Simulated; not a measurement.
# Relaxation around a Ca vacancy in CaLa₂S₄

A Ca vacancy in CaLa₂S₄, a crystal with space group I4̄2d: charge state +1, in a supercell of 55 atoms whose total spin moment was set to 1 μB. The atoms were relaxed with PBEsol.

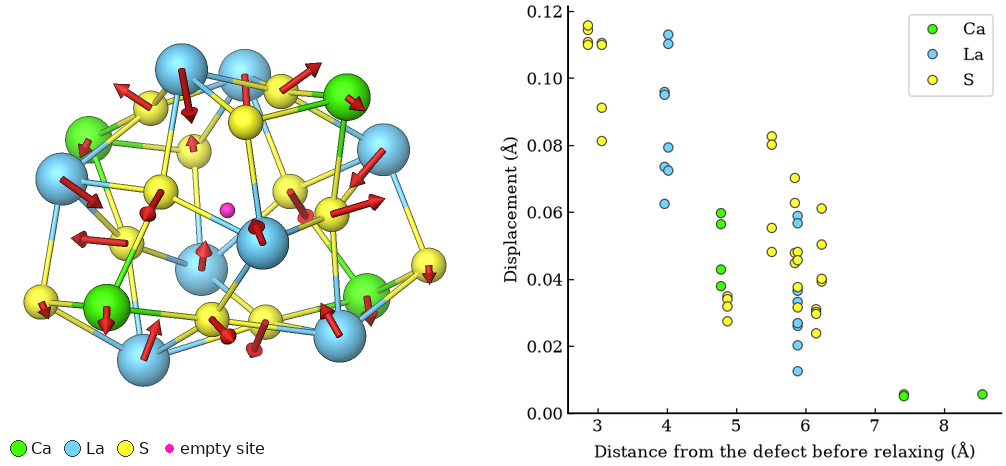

Left: the surroundings of the defect before relaxing, with arrows 13 times as long as the displacements. Right: how far each atom moves.

The nearest neighbours of the empty site are eight S. Their distance from it grows from 2.96 to 3.05 Å on average. The largest displacement is 0.12 Å; beyond 6.0 Å, half the shortest distance between a defect and its periodic image, no atom moves by more than 0.07 Å.

The run (relaxation of atoms, PBEsol, spin-polarised, Ca7La16S32, 55 atoms, charge +1, k-mesh 1×1×1, cutoff 420 eV) took 6.5 min on 4 threads of Arm Neoverse V2, shared host.
